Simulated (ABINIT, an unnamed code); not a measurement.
# MgO (P6_3mc): G0W0 on several meshes in ABINIT

How does the mesh move the gap of MgO (P6_3mc)?

Program: ABINIT 10.8.3. Level of theory: PBEsol and many-body steps on it, plane waves. Results are calculated unless marked as measured.

### 1. Set-up

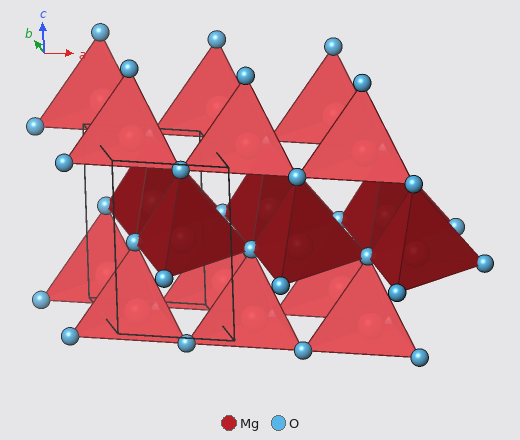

The starting structure, seen slightly off an axis (magnesium red, oxygen blue). 3×2×1 cells are drawn. Some periodic images of atoms are drawn too.

The cell and positions are those that the Materials Project relaxed with its own functionals (PBE, PBE+U or r2SCAN), kept fixed. This is not the form that MgO usually takes at ambient conditions.

### 2. Empty states on the mesh, 3×3×2 mesh, 164 bands

This step: ABINIT 10.8.3; DFT, PBEsol, plane waves, norm-conserving pseudopotentials.

The sums over transitions need many empty states on a uniform mesh; this step solves for them.

The input, run.abi:

```
acell 3*1.0 Angstrom
rprim 
  3.307786986490 0.000000000027 0.000000000000
  -1.653893493269 2.864627560595 0.000000000000
  0.000000000000 0.000000000000 4.982881670000
ntypat 2
znucl 12 8
natom 4
typat 1 1 2 2
xred 
  0.333333333333 0.666666666667 0.002159740000
  0.666666666667 0.333333333333 0.502159740000
  0.333333333333 0.666666666667 0.402440260000
  0.666666666667 0.333333333333 0.902440260000
pp_dirpath "pseudos"
pseudos "Mg.upf, O.upf"
ecut 38
ngkpt 3 3 2
nshiftk 1
shiftk 0 0 0
kptopt 1
chksymbreak 0
irdden 1
istwfk *1
nband 164
prtvol 0
optdriver 6
gwr_task "HDIAGO"
paral_kgb 0
occopt 1
indata_prefix "in"
outdata_prefix "out"
tmpdata_prefix "tmp"
```

Started as:

```bash
> OMP_NUM_THREADS=1 mpirun -n 4 abinit run.abi > log
```

Numbers of over 12 decimals in the logs are rounded to 6 here.

Output:

```text
.Version 10.8.3 of ABINIT. v10.8.2 released Aug 2026.

 Symmetries : space group P6_3 m c (#186); Bravais hP (primitive hexag.)
[... echo of the input left out ...]
== DATASET  1 ==================================================================
-   mpi_nproc: 4, omp_nthreads: 1 (-1 if OMP is not activated)

--- !DatasetInfo
iteration_state: {dtset: 1, }
dimensions: {natom: 4, nkpt: 6, mband: 164, nsppol: 1, nspinor: 1, nspden: 1, mpw: 3588, }
cutoff_energies: {ecut:  38.0, pawecutdg:  -1.0, }
[...]
Direct band gap semiconductor
 Fundamental gap:     3.365 (eV)
   VBM:     2.259 (eV) at k: [ 0.0000E+00,  0.0000E+00,  0.0000E+00]
   CBM:     5.624 (eV) at k: [ 0.0000E+00,  0.0000E+00,  0.0000E+00]
 Direct gap:         3.365 (eV) at k: [ 0.0000E+00,  0.0000E+00,  0.0000E+00]

== END DATASET(S) ==============================================================
================================================================================

 -outvars: echo values of variables after computation  --------
           etotal      0.0000000000E+00
            nband         164
             nkpt           6
          spgroup         186
 [... the other variables as echoed above ...]

 Calculation completed.
```

It took 62 s on 4 MPI ranks of Arm Neoverse V1, shared host; peak memory 3 GiB; 4.1 min of CPU time.

This step gave:

```yaml
gap: 3.365 eV
k_of_the_valence_top: 0, 0, 0
k_of_the_conduction_bottom: 0, 0, 0
least_direct_gap: 3.365 eV
k_points_computed: 6
lowest_point_of_the_top_converged_band_above_the_valence_top: 109.8746 eV
```

On this mesh the gap is 3.365 eV.

The density comes from a self-consistent run that is not shown.

### 3. Screening, 3×3×2 mesh, 73 bands, screening to 141.5 eV

The RPA dielectric matrix is built and inverted for each q.

This step: RPA screening on PBEsol, plane waves, norm-conserving pseudopotentials.

Changes to run.abi since step 2:

```diff
@@ -22,10 +22,11 @@
 chksymbreak 0
-irdden 1
 istwfk *1
-nband 164
-prtvol 0
-optdriver 6
-gwr_task "HDIAGO"
-paral_kgb 0
 occopt 1
+irdwfk 1
+optdriver 3
+nband 73
+ecuteps 5.2
+inclvkb 2
+awtr 1
+symchi 1
 indata_prefix "in"
```

Output:

```text
.Version 10.8.3 of ABINIT. v10.8.2 released Aug 2026.

 Symmetries : space group P6_3 m c (#186); Bravais hP (primitive hexag.)
[... echo of the input left out ...]
== DATASET  1 ==================================================================
-   mpi_nproc: 4, omp_nthreads: 1 (-1 if OMP is not activated)

--- !DatasetInfo
iteration_state: {dtset: 1, }
dimensions: {natom: 4, nkpt: 6, mband: 73, nsppol: 1, nspinor: 1, nspden: 1, mpw: 3588, }
cutoff_energies: {ecut:  38.0, pawecutdg:  -1.0, }
electrons: {nelect:   3.20000000E+01, charge:   0.00000000E+00, occopt:   1.00000000E+00, tsmear:   1.00000000E-02, }

 SCREENING: Calculation of the susceptibility and dielectric matrices

 Based on a program developped by R.W. Godby, V. Olevano, G. Onida, and L. Reining.
 Incorporated in ABINIT by V. Olevano, G.-M. Rignanese, and M. Torrent.
.Using double precision arithmetic ; gwpc =  8

[... cell and pseudopotentials left out ...]
--------------------------------------------------------------------------------

 ==== K-mesh for the wavefunctions ====
 Number of points in the irreducible wedge :     6
[... list of points left out ...]
 Together with 12 symmetry operations and time-reversal symmetry
 yields    18 points in the full Brillouin Zone.

 ==== Q-mesh for the screening function ====
 Number of points in the irreducible wedge :     6
[... list of points left out ...]
 Together with 12 symmetry operations and time-reversal symmetry
 yields    18 points in the full Brillouin Zone.

 setmesh: FFT mesh size selected  =    24x   24x   36
          total number of points  =        20736

 vcoul_init : cutoff-mode = AUXILIARY_FUNCTION
 q-points for optical limit:   1
     1)      0.000010    0.000020    0.000030

- screening: taking advantage of time-reversal symmetry
- Maximum band index for partially occupied states nbvw = 16
- Remaining bands to be divided among processors   nbcw = 57
- Number of bands treated by each node ~14

 Number of electrons calculated from density =   32.0000; Expected =   32.0000
 average of density, n =  0.100431
 r_s =    1.3346
 omega_plasma =   30.5696 [eV]

 calculating chi0 at frequencies [eV] :
  1    0.000000E+00    0.000000E+00
  2    0.000000E+00    3.056956E+01

--------------------------------------------------------------------------------
  q-point number  1        q = ( 0.000000, 0.000000, 0.000000) [r.l.u.]
--------------------------------------------------------------------------------
[... chi0 elements left out ...]
 For q-point:  0.000010 0.000020 0.000030
  dielectric constant =   3.1514
  dielectric constant without local fields =   3.3918

  Average fulfillment of the sum rule on Im[epsilon] for q-point    1 :     42.34  [%]
[... wings left out ...]
  q-point number  2        q = ( 0.333333, 0.000000, 0.000000) [r.l.u.]
--------------------------------------------------------------------------------
[... chi0 elements left out ...]
  Average fulfillment of the sum rule on Im[epsilon] for q-point    2 :     48.32  [%]

 [... 4 further q-points ...]
```

The job ended after 9 s (4 MPI ranks; peak memory 0.54 GiB; 36 s of CPU time).

Numbers from this step:

```
ε∞ with local fields, on this mesh, along the program's q direction : 3.151
the same without local fields                                       : 3.392
plasma frequency                                                    : 30.57 eV
plane waves in the screening matrix                                 : 183
```

Local fields lower ε∞ by 7 %. On a Γ-centred mesh this coarse the value itself is usually too large, while a short band sum pulls it down.

### 4. 3×3×2

The self-energy is evaluated for the states that the input lists, and the levels follow from it, in one-shot runs by the linearised quasiparticle equation.

This step: G0W0 on PBEsol, plane waves, norm-conserving pseudopotentials.

Changes to run.abi since step 3:

```diff
@@ -25,8 +25,15 @@
 irdwfk 1
-optdriver 3
+optdriver 4
 nband 73
+gwcalctyp 0
+ecutsigx 38
+symsigma 1
+nkptgw 1
+kptgw 
+  0.0000000000 0.0000000000 0.0000000000
+bdgw 
+  14 18
 ecuteps 5.2
-inclvkb 2
-awtr 1
-symchi 1
+irdscr 1
+ppmodel 1
 indata_prefix "in"
```

Output:

```text
.Version 10.8.3 of ABINIT. v10.8.2 released Aug 2026.

 Symmetries : space group P6_3 m c (#186); Bravais hP (primitive hexag.)
[... echo of the input left out ...]
== DATASET  1 ==================================================================
-   mpi_nproc: 4, omp_nthreads: 1 (-1 if OMP is not activated)

--- !DatasetInfo
iteration_state: {dtset: 1, }
dimensions: {natom: 4, nkpt: 6, mband: 73, nsppol: 1, nspinor: 1, nspden: 1, mpw: 3588, }
cutoff_energies: {ecut:  38.0, pawecutdg:  -1.0, }
electrons: {nelect:   3.20000000E+01, charge:   0.00000000E+00, occopt:   1.00000000E+00, tsmear:   1.00000000E-02, }

 SIGMA: Calculation of the GW corrections

 Based on a program developped by R.W. Godby, V. Olevano, G. Onida, and L. Reining.
 Incorporated in ABINIT by V. Olevano, G.-M. Rignanese, and M. Torrent.
.Using double precision arithmetic ; gwpc =  8

[... cell and pseudopotentials left out ...]
--------------------------------------------------------------------------------

 ==== K-mesh for the wavefunctions ====
 Number of points in the irreducible wedge :     6
[... list of points left out ...]
 Together with 12 symmetry operations and time-reversal symmetry
 yields    18 points in the full Brillouin Zone.

 ==== Q-mesh for screening function ====
 Number of points in the irreducible wedge :     6
[... list of points left out ...]
 Together with 12 symmetry operations and time-reversal symmetry
 yields    18 points in the full Brillouin Zone.

 vcoul_init : cutoff-mode = AUXILIARY_FUNCTION
 q-points for optical limit:   1
     1)      0.000010    0.000020    0.000030
 setmesh: FFT mesh size selected  =    32x   32x   54
          total number of points  =        55296

 Number of electrons calculated from density =   32.0000; Expected =   32.0000
 average of density, n =  0.100431
 r_s =    1.3346
 omega_plasma =   30.5696 [eV]

 === KS Band Gaps ===
  >>>> For spin  1
   Minimum direct gap =   3.3649 [eV], located at k-point      :   0.0000  0.0000  0.0000
   Fundamental gap    =   3.3649 [eV], Top of valence bands at :   0.0000  0.0000  0.0000
                                       Bottom of conduction at :   0.0000  0.0000  0.0000
 SIGMA fundamental parameters:
 PLASMON POLE MODEL  1
 number of plane-waves for SigmaX                 3549
 number of plane-waves for SigmaC and W            183
 number of plane-waves for wavefunctions          3549
 number of bands                                    73
 number of independent spin polarizations            1
 number of spinorial components                      1
 number of k-points in IBZ                           6
 number of q-points in IBZ                           6
 number of symmetry operations                      12
 number of k-points in BZ                           18
 number of q-points in BZ                           18
 number of frequencies for dSigma/dE                 9
 frequency step for dSigma/dE [eV]                0.25
 number of omega for Sigma on real axis              0
 max omega for Sigma on real axis  [eV]           0.00
 zcut for avoiding poles [eV]                     0.10

 EPSILON^-1 parameters (SCR file):
 dimension of the eps^-1 matrix on file            183
 dimension of the eps^-1 matrix used               183
 number of plane-waves for wavefunctions          3549
 number of bands                                    73
 number of q-points in IBZ                           6
 number of frequencies                               2
 number of real frequencies                          1
 number of imag frequencies                          1

 matrix elements of self-energy operator (all in [eV])

 Perturbative Calculation

--- !SelfEnergy_ee
iteration_state: {dtset: 1, }
kpoint     : [   0.000,    0.000,    0.000, ]
spin       : 1
KS_gap     :    3.365
QP_gap     :    5.313
Delta_QP_KS:    1.948
data: !SigmaeeData |
     Band     E0 <VxcDFT>   SigX SigC(E0)      Z dSigC/dE  Sig(E)    E-E0       E
       14   1.814 -19.089 -24.713   4.406   0.789  -0.267 -20.050  -0.961   0.853
       15   1.814 -19.089 -24.713   4.406   0.789  -0.267 -20.050  -0.961   0.853
       16   2.259 -19.448 -24.889   4.360   0.791  -0.265 -20.303  -0.855   1.404
       17   5.624 -10.879  -6.575  -3.021   0.852  -0.173  -9.785   1.094   6.717
       18  10.677 -10.754  -5.463  -3.591   0.854  -0.171  -9.302   1.451  12.129

== END DATASET(S) ==============================================================
================================================================================

 -outvars: echo values of variables after computation  --------
           etotal      0.0000000000E+00
            nband          73
             nkpt           6
          spgroup         186
 [... the other variables as echoed above ...]

 Calculation completed.
```

Run time: 3.3 s. Hardware: 4 MPI ranks; peak memory 0.47 GiB; 13 s of CPU time.

This step gave:

```
G0W0 gap on the points computed              : 5.313 eV
starting gap on the mesh                     : 3.365 eV
k of the valence top                         : 0, 0, 0
k of the conduction bottom                   : 0, 0, 0
Z at the valence top                         : 0.791
Z at the conduction bottom                   : 0.852
least direct G0W0 gap on the computed points : 5.313 eV
```

The gap on the mesh goes from 3.36 eV to 5.31 eV, a correction of +1.95 eV.

### 5. Empty states on the mesh, 6×6×4 mesh, 79 bands

This step: DFT, PBEsol, plane waves, norm-conserving pseudopotentials.

Changes to run.abi since step 4:

```diff
@@ -17,3 +17,3 @@
 ecut 38
-ngkpt 3 3 2
+ngkpt 6 6 4
 nshiftk 1
@@ -22,18 +22,10 @@
 chksymbreak 0
+iscf -2
+irdden 1
 istwfk *1
-occopt 1
-irdwfk 1
-optdriver 4
-nband 73
-gwcalctyp 0
-ecutsigx 38
-symsigma 1
-nkptgw 1
-kptgw 
-  0.0000000000 0.0000000000 0.0000000000
-bdgw 
-  14 18
-ecuteps 5.2
-irdscr 1
-ppmodel 1
+nband 79
+nbdbuf 6
+tolwfr 1e-09
+nstep 60
+prtvol 0
 indata_prefix "in"
```

Output:

```text
.Version 10.8.3 of ABINIT. v10.8.2 released Aug 2026.

 Symmetries : space group P6_3 m c (#186); Bravais hP (primitive hexag.)
[... echo of the input left out ...]
== DATASET  1 ==================================================================
-   mpi_nproc: 4, omp_nthreads: 1 (-1 if OMP is not activated)

--- !DatasetInfo
iteration_state: {dtset: 1, }
dimensions: {natom: 4, nkpt: 21, mband: 79, nsppol: 1, nspinor: 1, nspden: 1, mpw: 3588, }
cutoff_energies: {ecut:  38.0, pawecutdg:  -1.0, }
[...]
1.97660    2.00321    2.05915    2.05915    2.07488    2.07488    2.10377    2.10377
   2.13014    2.19403    2.21817    2.21817    2.25368    2.34272    2.35524    2.35524
   2.38301    2.38301    2.40675    2.44609    2.44625    2.45442    2.46449
 prteigrs : prtvol=0 or 1, do not print more k-points.

== END DATASET(S) ==============================================================
================================================================================

 -outvars: echo values of variables after computation  --------
            nband          79
             nkpt          21
          spgroup         186
 [... the other variables as echoed above ...]

 Calculation completed.
```

Run time: 34 s. Hardware: 4 MPI ranks; peak memory 0.34 GiB; 2.3 min of CPU time.

This step gave:

| Property | Result |
| --- | --- |
| gap | 3.365 eV |
| k of the valence top | 0, 0, 0 |
| k of the conduction bottom | 0, 0, 0 |
| least direct gap | 3.365 eV |
| k points computed | 21 |
| lowest point of the top converged band, above the valence top | 59.3627 eV |

On this mesh the gap is 3.365 eV.

(Continued in part 2 of 2.)

[Paths, hosts, dates, memory and timing lines, banners, echoed tables and standing remarks are left out of the program output.]

[Logs are printed without paths, hosts, clocks, repeated set-up lines and the standing remarks that a program may print on its own settings, such as how far it seeks lower states.]

[Runs of the session that timed out or met a known fault of the program may be left out.]

[Hosts, paths, dates, database ids (printed as entryN), source tags and the programs' standing remarks are cut or masked in the printed files.]

[G0W0 gaps are taken among the corrected bands and points alone; a level outside them can change the order at an edge.]

[Where the unnamed code stands beside ABINIT at settings called matched, ABINIT's density can come from a denser mesh and the files from another edition; pairs whose starting gaps differed by over 0.03 eV were left out, so agreement reads better than it is.]
